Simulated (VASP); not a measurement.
# How the atoms of TlInTe₂ vibrate

TlInTe₂ (space group I4/mcm, No. 140). The arrows show how the atoms move in one of the vibrations at the zone centre; half a period later all arrows turn round. Modes computed with r²SCAN in VASP (4 × 4 × 4 k-points), at the computed lattice constants.

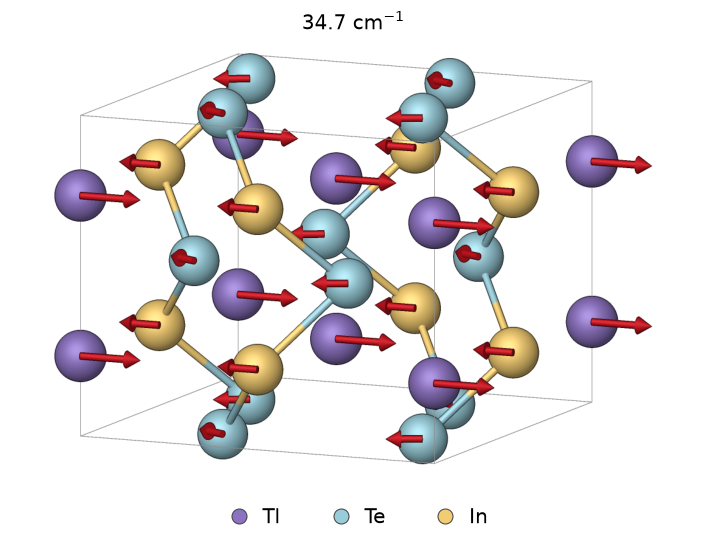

The mode at 34.7 cm⁻¹ is twofold, so the motion can also point elsewhere; in it Tl has 60 % of the kinetic energy.

The run (VASP, finite displacements, r2SCAN, TlInTe2, 8 atoms, k-mesh 4×4×4, cutoff 450 eV) took 23 min on 8 MPI ranks of Intel Xeon Platinum 8124M at 3.00GHz (Skylake/Cascade Lake), shared host.
